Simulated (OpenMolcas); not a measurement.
**Sc²⁺ among point charges: CASSCF levels and susceptibility**

Aim: the splitting of the states of Sc²⁺ in the field of 5 point charges, its lowest levels with spin-orbit coupling and its magnetic susceptibility.

Method: state-averaged CASSCF, spin-orbit coupling by RASSI with atomic mean-field integrals. Code: OpenMolcas 26.06.

1 further run of the same task is left out (it didn't finish).

### Step 1. What is computed

- Species: Sc²⁺ (scandium, Z = 21, 19 electrons)
- Basis: ANO-RCC-VDZP [5s4p2d1f], 34 functions
- Scalar Hamiltonian: DKH2, point nucleus
- Inactive shells: 1s 2s 2p 3s 3p
- Active space: 1 electron in 5 orbitals (3d)
- Some configurations of this space: 3d
- Orbitals: optimised for each spin and parity, averaged over all roots

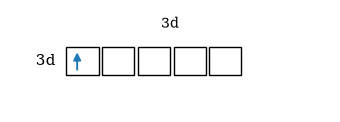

Occupation of the outer shells (arrows by Hund's rule).

The ion sits among 5 point charges of -2.5 e arranged as a trigonal bipyramid (D3h), 2.01 Å from the ion, with the axial distance 2.231 Å. The active orbitals were held to one l.

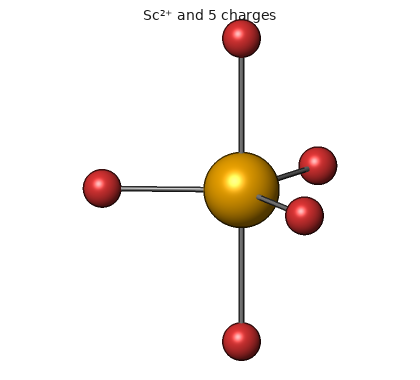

The ion and the point charges (red).

The work runs as a chain of OpenMolcas steps in one folder; each step below is one input file. Labels, J, g values, rates, χT and fits are worked out afterwards by a script from the matrices that RASSI stores.

### Step 2. One- and two-electron integrals

File a.inp:

```
&GATEWAY
Coord
1

Sc 0.0 0.0 0.0
Basis=ANO-RCC-VDZP
Group=NoSym
NoMove
AngMom=0.0 0.0 0.0
AMFI
XField
5 Angstrom 0
2.010000 0.000000 0.000000 -2.500000
-1.005000 1.740711 0.000000 -2.500000
-1.005000 -1.740711 0.000000 -2.500000
0.000000 0.000000 2.231100 -2.500000
0.000000 0.000000 -2.231100 -2.500000
&SEWARD
```

On the command line:

```sh
OMP_NUM_THREADS=1 MOLCAS_MEM=1689 MOLCAS_PROJECT=a pymolcas a.inp > a.log
```

Output:

```text
Basis set label: SC.ANO-RCC...5S4P2D1F.

      Electronic valence basis set:
      ------------------
      Associated Effective Charge  21.000000 au
      Associated Actual Charge     21.000000 au
      Nuclear Model: Point charge

      Shell  nPrim  nBasis  Cartesian Spherical Contaminant
         s      21       5        X
         p      15       4        X
         d      10       2                 X
         f       6       1                 X
                  Relativistic Douglas-Kroll-Hess integrals:
                    - DKH order of Hamiltonian: 2
                    - DKH order of Properties : 0
                  Atomic mean-field integrals
```

### Step 3. CASSCF: doublets, 5 roots

File a.inp:

```
&RASSCF
FileOrb=start.orb
Symmetry=1
Spin=2
nActEl=1 0 0
Inactive=9
Ras2=5
CIRoot=5 5 1
SDav=5
CIMx=300
Iter=120 100
PrWF=0.3
OrbListing=Nothing
MaxOrb=0
SupSym
1
10 10 11 12 13 14 23 24 25 26 27
>>> COPY $Project.JobIph JOB001
```

On the command line:

```sh
OMP_NUM_THREADS=1 MOLCAS_MEM=1689 MOLCAS_PROJECT=a pymolcas a.inp > a.log
```

start.orb holds the contracted functions of the basis, ordered by shell, or the orbitals of the step before.

Output (excerpt; [...] marks lines left out):

```text
[...]
      Number of active orbitals                  5
[...]
      Spin quantum number                      0.5
[...]
      Active orbitals                            5
[...]
      Number of CSFs                             5
      Number of root(s) required                 5
[...]
      Convergence after  7 iterations
[...]
      Natural orbitals and occupation numbers for root  1
      sym 1:  -0.000000   1.000000  -0.000000   0.000000  -0.000000
      Natural orbitals and occupation numbers for root  2
      sym 1:   0.000000  -0.000000   0.000000   1.000000  -0.000000
      Natural orbitals and occupation numbers for root  3
      sym 1:   1.000000  -0.000000   0.000000  -0.000000  -0.000000
::    RASSCF root number  1 Total energy:   -769.00799313
::    RASSCF root number  2 Total energy:   -769.00799313
::    RASSCF root number  3 Total energy:   -768.95982293
::    RASSCF root number  4 Total energy:   -768.95982292
::    RASSCF root number  5 Total energy:   -768.92007165
```

### Step 4. State interaction with spin-orbit coupling

File a.inp:

```
&RASSI
NrOfJobIphs=1 5
1 2 3 4 5
IphNames
JOB001
EJob
SpinOrbit
DIPRint=1.0
SOCoupling=1000.0
Subsets=2
Property=9
'ANGMOM' 1 'ANGMOM' 2 'ANGMOM' 3 'MLTPL  1' 1 'MLTPL  1' 2 'MLTPL  1' 3
'AMFI' 1 'AMFI' 2 'AMFI' 3
SOProperty=3
'ANGMOM' 1 'ANGMOM' 2 'ANGMOM' 3
```

Output (excerpt; [...] marks lines left out):

```text
SPIN-FREE ENERGIES:
  (Shifted by EMIN (a.u.) =       -769.0079931318)
 SF State       Relative EMIN(au)   Rel lowest level(eV)    D:o, cm**(-1)      L_eff
     1             0.0000000000        0.0000000000              0.0000         2.0
     2             0.0000000000        0.0000000000              0.0000         2.0
     3             0.0481702057        1.3107780721          10572.1381         2.0
     4             0.0481702117        1.3107782350          10572.1394         2.0
     5             0.0879214773        2.3924652790          19296.5338         1.9
     Dipole printing threshold changed to   1.00000000E+00
[...]
Eigenvalues of complex Hamiltonian:
   -----------------------------------
  (Shifted by EMIN (a.u.) =       -769.0079931318)
 SO State       Relative EMIN(au)   Rel lowest level(eV)    D:o, cm**(-1)     J-value
     1            -0.0001318765        0.0000000000              0.0000         1.9
     2            -0.0001318765        0.0000000000              0.0000         1.9
     3             0.0001284863        0.0070848312             57.1430         1.9
     4             0.0001284863        0.0070848312             57.1430         1.9
     5             0.0478556278        1.3058065147          10532.0398         1.2
     6             0.0478556278        1.3058065147          10532.0398         1.2
     7             0.0484865146        1.3229738192          10670.5035         1.2
     8             0.0484865146        1.3229738192          10670.5035         1.2
     9             0.0879231424        2.3960991309          19325.8428         2.0
    10             0.0879231424        2.3960991309          19325.8428         2.0
Weights of the five most important spin-orbit-free states for each spin-orbit state.
[...]
```

Time for these steps: 1.4 s (1 thread, shared host).

States without spin-orbit coupling:

```csv
state,degeneracy,E (cm-1),free-ion L (%)
2E,2,0,D (100)
2E,2,10572,D (100)
2A1,1,19297,D (100)
```

With spin-orbit coupling:

```tsv
E (cm-1)	Degeneracy	Label	2S+1	g
0.0	2	E1/2	2	0.00 0.02 0.02
57.1	2	E3/2	2	0.00 0.00 4.00
10532	2	E3/2	2	0.00 0.00 2.00
10671	2	E1/2	2	0.00 0.00 6.00
19326	2	E1/2	2	2.00 2.02 2.02
```

Labels of spin-orbit levels are those of the rotation subgroup (D3 for D3h). Principal g values are given for doublets only; a zero marks a field direction without first-order Zeeman splitting.

Powder χT (cm³ K/mol): 0.01 at 2 K, 0.03 at 5 K, 0.06 at 10 K, 0.12 at 20 K, 0.29 at 50 K, 0.39 at 100 K, 0.43 at 150 K, 0.45 at 200 K, 0.47 at 250 K, 0.48 at 300 K.

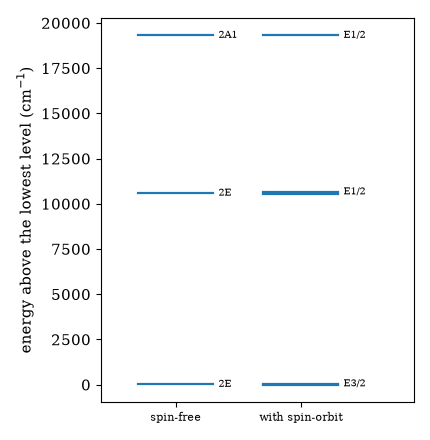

The states in the field without (left) and with (right) spin-orbit coupling.

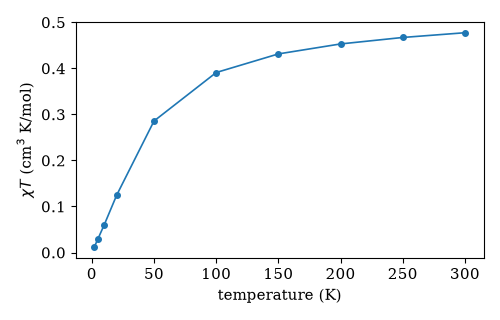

χT against temperature.

### Step 5. What came out

| quantity | value |
| --- | --- |
| method | CASSCF |
| spin-free ground state | 2E, 2-fold in its orbital part |
| first state of the same spin within the active space | 2E at 10600 cm⁻¹ |
| lowest level | 2-fold E1/2, g = 0.00, 0.02, 0.02 |
| next level | 57.1 cm⁻¹ |
| χT at 300 K | 0.48 cm³ K/mol |
| effective moment at 300 K | 1.95 μB |

What this shows: The spin-free ground state (2E) comes to 100 % from free-ion D terms and keeps the highest spin of the shell. χT at 300 K is 0.48, against 0.38 cm³ K/mol for the spin alone, so orbital moment adds to it. The field of point charges can differ much from that of real complexes. This is an electrostatic model: the charges have no orbitals.

Timing: the OpenMolcas run behind this took 1.4 s on one thread (processor not recorded).
